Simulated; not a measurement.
The system is EuAs2Rh2, space group I4/mmm.

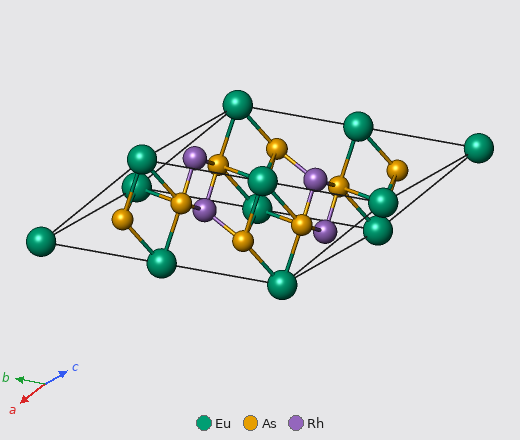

The structure (europium teal, arsenic orange, rhodium purple). Bonds to atoms that aren't drawn are left out. Some periodic images of atoms are drawn too.

```
Eu As Rh
1.0
    -2.03750    2.03750    5.64750
     4.07500   -4.07500   11.29500
     2.03750    2.03750   -5.64750
Eu As Rh
2 4 4
Direct
  0.00000 0.00000 0.00000
  0.00000 0.50000 0.00000
  0.63255 0.31628 0.00000
  0.63255 0.81628 0.00000
  0.36745 0.18372 0.00000
  0.36745 0.68372 0.00000
  0.75000 0.12500 0.50000
  0.75000 0.62500 0.50000
  0.25000 0.37500 0.50000
  0.25000 0.87500 0.50000
```

Computed with an electronic-structure code: PBE with U = 6 eV on Eu f; plane-wave spin-polarised DFT, collinear, PAW, self-consistent single point; PAW set soft_1. Settings: cutoff 420 eV, 10×5×10 k-mesh, Fermi-Dirac occupations, smearing width 0.05 eV, search for lower states off, initial order antiferro q=(0,1/2,0) +-, supercell matrix ([1, 0, 0], [0, 2, 0], [0, 0, 1]), start orbitals atoms, PAW set soft 1, starting moments 7 -7 0 0 0 0 0 0 0 0 μB. Functional: PBE with U = 6 eV on Eu f. The cell is a database entry; whether it is the phase that this substance takes at low temperature was not checked, so the results belong to this structure alone. The program's own search for lower states was off in the run that this rests on. The 4f shell is half filled, so it carries no orbital moment to first order.

**Question.** What does the calculation give for the site moment?

By Hund's rule a half-filled 4f shell holds seven parallel spins, so Eu carries about 7 μB. Opposed moments of equal size cancel, so the cell has no net moment. Symmetry leaves 3 kinds of site among the 10 atoms, and equivalent atoms carry values of equal size. Of the site moment by atom, the largest in size is 6.92 μB, on Eu1.

Site moment by atom:

| atom | site moment (μB) |
| --- | --- |
| Eu1 | 6.92 |
| Eu2 | -6.92 |
| As3 | 0.00 |
| As4 | 0.00 |
| As5 | 0.00 |
| As6 | 0.00 |
| Rh7 | -0.01 |
| Rh8 | 0.01 |
| Rh9 | 0.01 |
| Rh10 | -0.01 |

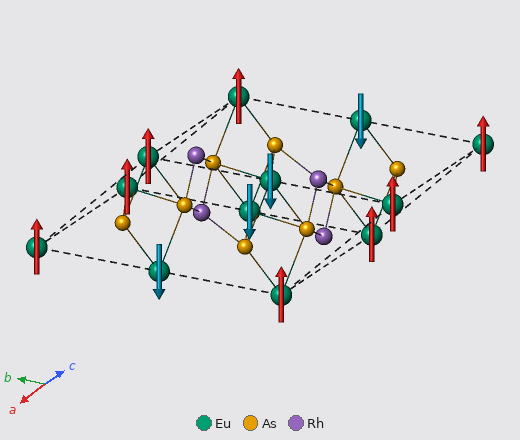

Site moment as arrows, the longest 6.92 μB. Up and down stand for the sign. Arrows give size and sign along the axis of quantisation, drawn up and down the page. The two directions have two colours.

Run time: 74 s on 4 threads of Intel Xeon Platinum 8488C (Sapphire Rapids), shared host (SCF, PBE+U, spin-polarised, EuAs2Rh2, 10 atoms, k-mesh 10×5×10, cutoff 420 eV).

[Logs and program files are shortened in this print: banners, set-up blocks, solver, clock and traceback lines can be left out without a mark of their own.]

[Logs are printed without paths, hosts, clocks, repeated set-up lines and the standing remarks that a program may print on its own settings, such as how far it seeks lower states.]

[Hosts, paths, dates, database ids (printed as entryN), source tags and the programs' standing remarks are cut or masked in the printed files.]

[Where a cell is said to come from a database of computed structures, the database is the Materials Project.]
